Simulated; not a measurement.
# Run report: CuMo8Te16 (charge +1), geometry relaxation (part 1 of 3)

CuMo8Te16 (defect cell, 25 atoms in the cell, total charge +1), computed with DFT PBE+D3(BJ), scalar-relativistic, plane waves, PAW, spin-polarised.

The structure derives from a Materials Project entry. It belongs to a series of runs on one base structure; here: Cu interstitial, charge +1, atoms relaxed at the host's cell, started again with a moment of 2 μB. Figures and captions count atoms from 1; the log counts them from 0 in places.

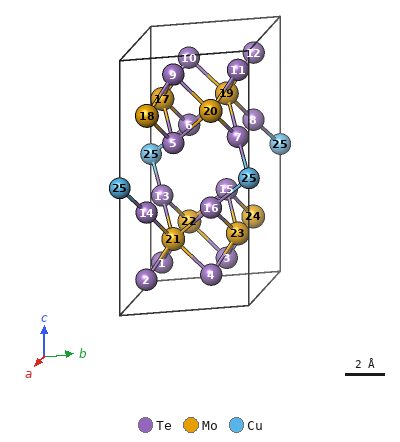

Figure 1. The input geometry (ball-and-stick view of the cell of the calculation, seen slightly off an axis; atoms are numbered from 1 in the order of the input). An atom can appear more than once, as a periodic image.

**The input**
```yaml
crystal:
  lattice:
    - [3.4969717436, -6.0569327326, 0.0]
    - [3.4969717436, 6.0569327326, 0.0]
    - [0.0, 0.0, 13.7021702148]
  atoms:
    - { symbol: Te, position: [0.331948843, 0.1673482264, 0.1119305992] }
    - { symbol: Te, position: [0.833823349, 0.1672520335, 0.1119607168] }
    - { symbol: Te, position: [0.3331612678, 0.6679444984, 0.1108329935] }
    - { symbol: Te, position: [0.8336861852, 0.669198419, 0.1119654303] }
    - { symbol: Te, position: [0.66684474, 0.3351133876, 0.6190312544] }
    - { symbol: Te, position: [0.1675044355, 0.3366183571, 0.6237545817] }
    - { symbol: Te, position: [0.6654512605, 0.8343623449, 0.6238412655] }
    - { symbol: Te, position: [0.1676874764, 0.8342967413, 0.6238733198] }
    - { symbol: Te, position: [0.6668035884, 0.3350643634, 0.8880796923] }
    - { symbol: Te, position: [0.1662796281, 0.3338793291, 0.886950052] }
    - { symbol: Te, position: [0.6682026712, 0.8357456471, 0.8869714473] }
    - { symbol: Te, position: [0.1663490854, 0.8357884005, 0.88696004] }
    - { symbol: Te, position: [0.3346837093, 0.1687359692, 0.3750602504] }
    - { symbol: Te, position: [0.8323045732, 0.1685362756, 0.3751340597] }
    - { symbol: Te, position: [0.333009566, 0.6679297709, 0.3799601171] }
    - { symbol: Te, position: [0.8323326963, 0.6663321849, 0.3750874435] }
    - { symbol: Mo, position: [0.3373881304, 0.1704479196, 0.7544819309] }
    - { symbol: Mo, position: [0.8316392197, 0.170391944, 0.7544996683] }
    - { symbol: Mo, position: [0.3336546664, 0.6684197173, 0.7564138377] }
    - { symbol: Mo, position: [0.8316527926, 0.6645363056, 0.7545531008] }
    - { symbol: Mo, position: [0.6664663107, 0.3345054656, 0.2424671434] }
    - { symbol: Mo, position: [0.1683911909, 0.3385254683, 0.2444109073] }
    - { symbol: Mo, position: [0.6624921784, 0.8326232555, 0.2444524289] }
    - { symbol: Mo, position: [0.1684450556, 0.8327104666, 0.2443853089] }
    - { symbol: Cu, position: [0.0004810119, 0.0012046083, 0.4995206588], spin: 2.0 }
  host:
    lattice:
      - [3.4969717436, 0.0, 0.0]
      - [-1.7484858718, 3.0284663663, 0.0]
      - [0.0, 0.0, 13.7021702148]
    atoms:
      - { symbol: Te, position: [0.3333333333, 0.6666666667, 0.1173722216] }
      - { symbol: Te, position: [0.6666666667, 0.3333333333, 0.6174163508] }
      - { symbol: Te, position: [0.6666666667, 0.3333333333, 0.8826277784] }
      - { symbol: Te, position: [0.3333333333, 0.6666666667, 0.3825836492] }
      - { symbol: Mo, position: [0.3333333333, 0.6666666667, 0.7500221166] }
      - { symbol: Mo, position: [0.6666666667, 0.3333333333, 0.2499778834] }
total_charge: 1
basis:
  ecutwfc: 420
  xc_grid: 2
kpoints:
  mp_grid: { grid: [3, 3, 2], shift: [0.0, 0.0, 0.5] }
hamiltonian:
  xc: pbe
  dispersion: d3bj
scf:
  occupations: { method: gaussian, width: 0.01 }
output:
  forces: true
  stress: false
  eigenvalues: true
  populations: true
  charged_corrections:
    defect_position: [0.0, 0.0, 0.5]
    epsilon: [[22.4658, 0.0, 0.0], [0.0, 22.4658, 0.0], [0.0, 0.0, 13.2029]]
  write_density: true
  write_potential: true
  elf: true
  volumetric_format: npy
magnetization:
  spin_polarized: true
relax:
  adjacent_minimum: "off"
  f_tol: 0.025
  max_steps: 45
```

Command:
```bash
dft run input.yaml --threads 4 --pin off --max-ram 10240MiB --backend cpu --events-out ev --progress --plain --runs-dir out
```

**The program's output**
```
Engine: dft, x86_64-unknown-linux-gnu
Pseudopotentials: kind: paw
Pseudopotential: Te, paw, valence charge 16, recommended cutoff 420 eV (normal), Te.paw
Pseudopotential: Mo, paw, valence charge 14, recommended cutoff 420 eV (normal), Mo.paw
Pseudopotential: Cu, paw, valence charge 19, recommended cutoff 420 eV (normal), Cu.paw
Functional definition: PBE
  parameter kappa = 0.804
  parameter beta = 0.06672455060314922
  exchange = pbe_x(kappa = kappa, mu = beta*pi^2/3)
  correlation = pbe_c(beta = beta)
Crystal: 25 atoms, lattice volume = 580.449 Å³
Basis set: ecut = 420 eV, 11367 PW (Γ), exchange–correlation on 96×96×192 points (8 copies of the dense FFT grid, shifted against one another)
Bands: 233, of which v1, the nominal top of the filled ones, is band 193 counted from 1 (192 counted from 0)
Symmetry: 1 space group operations
Space group: P1 (ITA 1), of the structure as read, at distance tolerance 8.3e-5 Å
Magnetic group: BNS 1.1 (UNI 1), of the structure as read, at distance tolerance 8.3e-5 Å
k-points: 9 of 18 (time reversal used)
Non-local potential: Te, projectors of the file, l = 0: 2, l = 1: 2, l = 2: 2, l = 3: 2
Non-local potential: Mo, projectors of the file, l = 0: 3, l = 1: 2, l = 2: 2, l = 3: 1
Non-local potential: Cu, projectors of the file, l = 0: 3, l = 1: 2, l = 2: 3, l = 3: 1
PAW form: soft (Blöchl's): semilocal exchange-correlation on the pseudo side does not see the compensation charge
PAW one-centre angular grid: Te, 590 points (default); XC on 64 Gauss nodes
PAW one-centre angular grid: Mo, 590 points (default); XC on 64 Gauss nodes
PAW one-centre angular grid: Cu, 590 points (default); XC on 64 Gauss nodes
Initial density: superposition of atomic densities (chi_scale 0.1, normalization cell)
Starting moments: Σ|m| = 2 μB on 1 of 25 sites
Initial wavefunctions: pseudopotential atomic-orbital guess
Functional: x = pbe(κ = 0.804, μ = 0.2195149727645171), c = pbe(β = 0.06672455060314922)
SCF iter   1: F=—  HF=-157988.909381 eV  |F-HF|=—  |Δ(HF+E_count)|=         —  Δρ=5.08e-2 (↑5.08e-2 ↓2.82e-2)  dr2=2.00e1  dr2_m=5.28e0  M=0.000 μB ∫|m|=0.778 μB  β_m=0.30  ethr=3.10e-3  ⟨swp⟩=6.0  Hψ=15175  notcnv=0  defer=18
preconditioner: auto → Resta (q_TF=auto, 2.549 Å⁻¹)  ε∞=7.4  [insulator: Δε(μ)=0.177 eV  Ē_g=7.543 eV  σ=0.010 eV  W_gap=1.00  n_scr=160 (ndim 8)  ℏωp=19.1 eV  f_vac=0.003  D(μ)=0.00/eV (n_scr^D=0)  ε∞_Penn≈7.4]
spin=Collinear: Resta preconditioning applied to the charge; magnetization (m = ρ↑ − ρ↓) channel mixes plain (no charge-response kernel on spin).
SCF iter   2: F=—  HF=-157986.407628 eV  |F-HF|=—  |Δ(HF+E_count)|=    2.50e0  Δρ=3.53e-2 (↑2.68e-2 ↓3.53e-2)  dr2=7.19e0  dr2_m=4.11e0  M=0.000 μB ∫|m|=0.307 μB  β_m=0.30  ethr=3.10e-3  ⟨swp⟩=2.0  Hψ=7125  notcnv=0  defer=588
SCF iter   3: F=—  HF=-157985.539451 eV  |F-HF|=—  |Δ(HF+E_count)|=   8.68e-1  Δρ=2.55e-2 (↑2.55e-2 ↓1.66e-2)  dr2=4.43e0  dr2_m=1.94e0  M=0.000 μB ∫|m|=0.344 μB  β_m=0.30  ethr=1.86e-3  ⟨swp⟩=2.5  Hψ=6971  notcnv=0  defer=588
SCF iter   4: F=—  HF=-157984.902416 eV  |F-HF|=—  |Δ(HF+E_count)|=   6.37e-1  Δρ=1.71e-2 (↑1.46e-2 ↓1.71e-2)  dr2=9.62e-1  dr2_m=1.23e0  M=0.000 μB ∫|m|=0.211 μB  β_m=0.30  ethr=1.15e-3  ⟨swp⟩=2.0  Hψ=5274  notcnv=0  defer=600
SCF iter   5: F=—  HF=-157984.791733 eV  |F-HF|=—  |Δ(HF+E_count)|=   1.11e-1  Δρ=1.24e-2 (↑1.03e-2 ↓1.24e-2)  dr2=9.38e-2  dr2_m=6.73e-1  M=0.000 μB ∫|m|=0.163 μB  β_m=0.30  ethr=2.49e-4  ⟨swp⟩=3.0  Hψ=5096  notcnv=0  defer=600
SCF iter   6: F=—  HF=-157984.825334 eV  |F-HF|=—  |Δ(HF+E_count)|=   3.36e-2  Δρ=9.10e-3 (↑7.69e-3 ↓9.10e-3)  dr2=5.05e-2  dr2_m=3.68e-1  M=0.000 μB ∫|m|=0.131 μB  β_m=0.30  ethr=2.43e-5  ⟨swp⟩=2.8  Hψ=4194  notcnv=0  defer=600
SCF iter   7: F=—  HF=-157984.845421 eV  |F-HF|=—  |Δ(HF+E_count)|=   2.01e-2  Δρ=6.18e-3 (↑6.17e-3 ↓6.18e-3)  dr2=5.35e-3  dr2_m=2.02e-1  M=0.000 μB ∫|m|=0.107 μB  β_m=0.30  ethr=1.31e-5  ⟨swp⟩=2.9  Hψ=6578  notcnv=0  defer=600
SCF iter   8: F=—  HF=-157984.857407 eV  |F-HF|=—  |Δ(HF+E_count)|=   1.20e-2  Δρ=4.60e-3 (↑4.60e-3 ↓4.59e-3)  dr2=2.16e-3  dr2_m=1.12e-1  M=0.000 μB ∫|m|=0.086 μB  β_m=0.30  ethr=1.39e-6  ⟨swp⟩=2.0  Hψ=6550  notcnv=0  defer=600
Mixer restart at iter 8: flushing history
spin-set hold released at iteration 8 (site moments contracting): the magnetisation degrees of freedom join the quasi-Newton model from the next iteration; the mixer history was flushed
SCF iter   9: F=—  HF=-157984.863733 eV  |F-HF|=—  |Δ(HF+E_count)|=   6.33e-3  Δρ=3.50e-3 (↑3.50e-3 ↓3.35e-3)  dr2=1.36e-3  dr2_m=6.20e-2  M=0.000 μB ∫|m|=0.070 μB  β_m=0.65  ethr=5.60e-7  ⟨swp⟩=2.0  Hψ=5979  notcnv=0  defer=600
SCF iter  10: F=—  HF=-157984.873058 eV  |F-HF|=—  |Δ(HF+E_count)|=   9.32e-3  Δρ=5.04e-4 (↑3.93e-4 ↓5.04e-4)  dr2=5.69e-3  dr2_m=2.58e-5  M=0.000 μB ∫|m|=0.016 μB  β_m=0.49  ethr=3.51e-7  ⟨swp⟩=2.5  Hψ=7524  notcnv=0  defer=600
SCF iter  11: F=—  HF=-157984.872333 eV  |F-HF|=—  |Δ(HF+E_count)|=   7.24e-4  Δρ=1.38e-4 (↑1.38e-4 ↓1.04e-4)  dr2=3.19e-4  dr2_m=1.59e-5  M=0.000 μB ∫|m|=0.015 μB  β_m=0.60  ethr=3.51e-7  ⟨swp⟩=2.5  Hψ=7302  notcnv=0  defer=600
SCF iter  12: F=—  HF=-157984.872383 eV  |F-HF|=—  |Δ(HF+E_count)|=   4.95e-5  Δρ=5.05e-5 (↑5.05e-5 ↓4.43e-5)  dr2=7.82e-5  dr2_m=4.90e-6  M=0.000 μB ∫|m|=0.010 μB  β_m=0.80  ethr=8.25e-8  ⟨swp⟩=2.0  Hψ=6148  notcnv=0  defer=600
SCF iter  13: F=—  HF=-157984.872435 eV  |F-HF|=—  |Δ(HF+E_count)|=   5.23e-5  Δρ=4.55e-5 (↑4.55e-5 ↓4.06e-5)  dr2=9.69e-5  dr2_m=7.77e-7  M=0.000 μB ∫|m|=0.005 μB  β_m=0.72  ethr=2.03e-8  ⟨swp⟩=2.0  Hψ=4836  notcnv=0  defer=600
SCF iter  14: F=—  HF=-157984.872440 eV  |F-HF|=—  |Δ(HF+E_count)|=   4.54e-6  Δρ=2.13e-5 (↑1.36e-5 ↓2.13e-5)  dr2=1.89e-5  dr2_m=1.29e-7  M=0.000 μB ∫|m|=0.003 μB  β_m=0.75  ethr=2.03e-8  ⟨swp⟩=2.0  Hψ=4691  notcnv=0  defer=600
SCF iter  15: F=-157984.872428 eV  HF=-157984.872444 eV  |F-HF|=1.61e-5  |Δ(HF+E_count)|=   3.93e-6  Δρ=2.75e-5 (↑2.75e-5 ↓2.35e-5)  dr2=1.55e-5  dr2_m=5.40e-8  M=0.000 μB ∫|m|=0.002 μB  ethr=4.05e-9  ⟨swp⟩=17.5  Hψ=39916  notcnv=0
WARN: the starting moments were not kept: the SCF closed with an absolute magnetisation of 1.7e-3 μB, where they sum to 2 μB in size (1 site). That is at most 0.1 of that sum. Measured as dr2_m measures the in/out step, that magnetisation stands 8.9e-8 eV from none, at or under the dr2_threshold of 1.6e-5 eV: it is no larger than a step whose dr2_m would equal this threshold. The system may hold no moment; this SCF shows only that its start led to no more than that. To try another start: raise the starting moments (crystal.atoms[].spin, magnetization.per_species, magnetization.initial_magnetization, or on a non-collinear deck that types none of these the spinor_matrix: blocks that start its atoms; where the total moment is fixed, keep their sum and leave initial_magnetization as it is; typed ones take the place of any that the run laid by itself, positive ones on a crystal's lanthanoids without a Hubbard term where scf.initial_density.shell_occupations: [] is typed) or, if the notice of its spin-set hold's release reads "site moments contracting" or "site moments show no strong build", lengthen the hold (scf.mixing.spin_hold: { on: { confirm: 4 } }). Each may lead to a state that holds a moment. A second SCF, from the converged charge density, with the starting moments and any scf.initial_density.shell_occupations laid on it anew, would have followed, and was not run: the deck does not ask for one (magnetization.retry_lost_moments is false, the default). To let it run, set magnetization.retry_lost_moments: true and run the deck again, where that key's refused combinations let it; where memory then withholds it, that run's warning says so.
SCF 1 converged in 15 iterations: F = -157984.872428 eV  dr2 = 1.55e-5
  Residual-converged pass: ⟨swp⟩=1.0  Hψ=4266  notcnv=0  max |occ|·‖R‖ = 6.9e-9 eV (tolerance 1.0e-8 eV)  dr2=1.55e-5  dr2_m=5.40e-8  dr2_onsite=4.01e-6  max |Δocc| = 1.5e-48
  greatest PAW one-centre occupation: 1.000 electrons in one spin orbital (limit 2), on the Cu atom at site 24 (counted from 0), in its partial waves of l = 0
relax step   1: F+E_penalty+E_count = -157984.87242765 eV  Δ(F+E_penalty+E_count) = +0.000e0 eV  max|allowed force component| = 1.655e-2 eV/Å  Δτ_max = 0.0000 Å  (15 SCF iters, dr2 threshold 1.56e-5 eV, accepted)
Initial density: handed on by an earlier stage of this run
Starting moments: Σ|m| = 2 μB on 1 of 25 sites; this step starts from the density that it was given
Initial wavefunctions: those handed on with the density
iter 1 solved again at ethr=4.02e-9 eV; its pass at ethr=3.10e-3 eV (dr2=1.55e-5 eV) is discarded
SCF iter   1: F=—  HF=-157984.872444 eV  |F-HF|=—  |Δ(HF+E_count)|=         —  Δρ=2.75e-5 (↑2.75e-5 ↓2.35e-5)  dr2=1.55e-5  dr2_m=5.40e-8  M=0.000 μB ∫|m|=0.002 μB  β_m=0.30  ethr=4.02e-9  ⟨swp⟩=1.0  Hψ=9798  notcnv=0
preconditioner: auto → Resta (q_TF=auto, 2.549 Å⁻¹)  ε∞=7.8  [insulator: Δε(μ)=0.188 eV  Ē_g=7.357 eV  σ=0.010 eV  W_gap=1.00  n_scr=160 (ndim 8)  ℏωp=19.1 eV  f_vac=0.011  D(μ)=0.00/eV (n_scr^D=0)  ε∞_Penn≈7.8]
spin=Collinear: Resta preconditioning applied to the charge; magnetization (m = ρ↑ − ρ↓) channel mixes plain (no charge-response kernel on spin).
SCF iter   2: F=—  HF=-157984.872442 eV  |F-HF|=—  |Δ(HF+E_count)|=   1.93e-6  Δρ=1.02e-5 (↑7.61e-6 ↓1.02e-5)  dr2=1.99e-6  dr2_m=4.02e-8  M=0.000 μB ∫|m|=0.002 μB  β_m=0.27  ethr=4.02e-9  ⟨swp⟩=2.0  Hψ=7066  notcnv=0
SCF iter   3: F=—  HF=-157984.872442 eV  |F-HF|=—  |Δ(HF+E_count)|=   3.26e-9  Δρ=4.51e-6 (↑4.30e-6 ↓4.51e-6)  dr2=6.85e-7  dr2_m=3.26e-8  M=0.000 μB ∫|m|=0.001 μB  β_m=0.57  ethr=5.15e-10  ⟨swp⟩=2.0  Hψ=7056  notcnv=0
SCF iter   4: F=—  HF=-157984.872442 eV  |F-HF|=—  |Δ(HF+E_count)|=   5.40e-7  Δρ=4.56e-6 (↑4.56e-6 ↓3.97e-6)  dr2=7.48e-7  dr2_m=1.21e-8  M=0.000 μB ∫|m|=0.001 μB  β_m=0.58  ethr=1.78e-10  ⟨swp⟩=2.0  Hψ=4814  notcnv=0
SCF iter   5: F=—  HF=-157984.872443 eV  |F-HF|=—  |Δ(HF+E_count)|=   2.43e-7  Δρ=3.22e-6 (↑2.40e-6 ↓3.22e-6)  dr2=4.44e-7  dr2_m=1.33e-9  M=0.000 μB ∫|m|=0.000 μB  β_m=0.44  ethr=1.78e-10  ⟨swp⟩=2.0  Hψ=6021  notcnv=0
iter 6 did not close the SCF: its close was put off for a magnetic moment that had not settled (scf_convergence_deferred on its scf_iter line)
SCF iter   6: F=-157984.872443 eV  HF=-157984.872443 eV  |F-HF|=2.10e-9  |Δ(HF+E_count)|=   2.61e-8  Δρ=4.82e-7 (↑4.82e-7 ↓4.40e-7)  dr2=1.94e-9  dr2_m=7.09e-10  M=0.000 μB ∫|m|=0.000 μB  β_m=0.65  ethr=2.59e-11  ⟨swp⟩=7.1  Hψ=24349  notcnv=0
SCF iter   7: F=-157984.872443 eV  HF=-157984.872443 eV  |F-HF|=2.62e-9  |Δ(HF+E_count)|=   4.37e-9  Δρ=6.47e-7 (↑4.24e-7 ↓6.47e-7)  dr2=4.37e-9  dr2_m=1.91e-10  M=0.000 μB ∫|m|=0.000 μB  ethr=1.00e-12  ⟨swp⟩=5.1  Hψ=20631  notcnv=0
the starting moments were not kept: the SCF closed with an absolute magnetisation of 8.9e-5 μB, where they sum to 2 μB in size (1 site). That is at most 0.1 of that sum. Measured as dr2_m measures the in/out step, that magnetisation stands 2.3e-10 eV from none, at or under the dr2_threshold of 1.0e-7 eV: it is no larger than a step whose dr2_m would equal this threshold.
SCF 2 converged in 7 iterations: F = -157984.872443 eV  dr2 = 4.37e-9
relax step   2: F+E_penalty+E_count = -157984.87244253 eV  Δ(F+E_penalty+E_count) = -1.489e-5 eV  max|allowed force component| = 1.661e-2 eV/Å  Δτ_max = 0.0000 Å  (7 SCF iters, accepted)
```

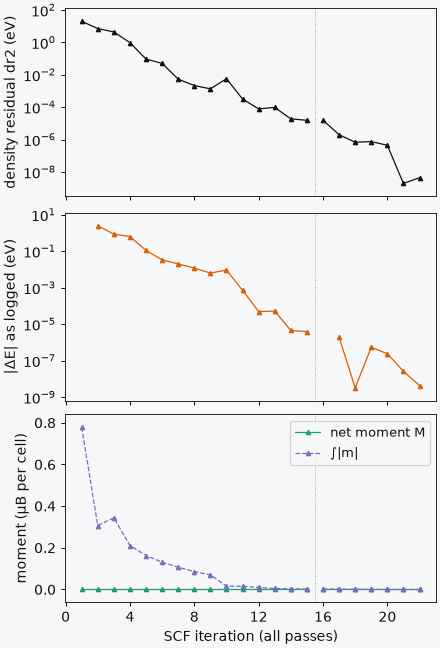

Figure 2. Convergence of the self-consistent field: density residual dr2, size of the energy change and magnetic moment against the SCF iteration. The dotted lines part the SCF passes of the relaxation: geometry steps, rejected trials and re-solves on a re-selected basis. The passes take 15 and 7 iterations. The net moment stays at 0.0 μB per cell, and ∫|m| falls to zero.

```
SCF converged after 7 iterations
Magnetization: 0.0000 μB (193.0000 up, 193.0000 down)
Absolute magnetization: 0.0001 μB (∫|ρ↑−ρ↓|, with the PAW one-centre terms)
Spin contamination: 0.0000 ħ² per cell (⟨S²⟩ above its minimum at these occupations)
Per-site moments (μB) at R_I (Å): [(1.9314426710168693e-7, 1.1148567005516727), (1.91365176866945e-7, 1.11491825037616), (-8.558082621848408e-7, 1.1168833615666036), (1.9802803479193266e-7, 1.1150552154741353), (-8.249400300307997e-7, 1.1241381565884225), (2.2492301229671792e-7, 1.0933251684940055), (2.2659048395712468e-7, 1.0929048501854213), (2.2917980134026606e-7, 1.0912691218124861), (-8.571456157562989e-7, 1.1167883298743206), (1.9378412436080478e-7, 1.1148984014216157), (1.9458522112016983e-7, 1.114992667803471), (1.988637583747256e-7, 1.1151865044058271), (2.2677508454963227e-7, 1.0918309229170513), (2.2384082200991724e-7, 1.094059118443471), (-8.252086426646792e-7, 1.1244051971994362), (2.290975930680174e-7, 1.0930134658950754), (4.4757316639827865e-6, 1.1169562033092422), (4.550372186115541e-6, 1.1170589103220228), (-1.2684083695167263e-5, 1.1148984014216157), (4.47316595498163e-6, 1.1167883298743206), (-1.2663066946776374e-5, 1.1148567005516727), (4.540445142771492e-6, 1.1168869259132366), (4.509777226934304e-6, 1.1168833615666036), (4.431514441992184e-6, 1.1169053992251825), (1.155309043982782e-6, 1.0912691218124861)]
Free energy (F): -157984.872443 eV
Harris-Foulkes:  -157984.872443 eV  (|F-HF|=2.62e-9)
Internal energy: -157984.872443 eV  (E = F + TS)
E sigma→0 (E₀):  -157984.872443 eV
Fermi energy:    13.773844 eV
```

Cost: the PBE+D3(BJ) relaxation behind this (25 atoms in its input) needed 5 min on 4 threads of Intel Xeon Platinum 8259CL (Skylake/Cascade Lake), with a peak memory of 3.8 GiB. The machine was shared, so the time is rough. The program was a development build.
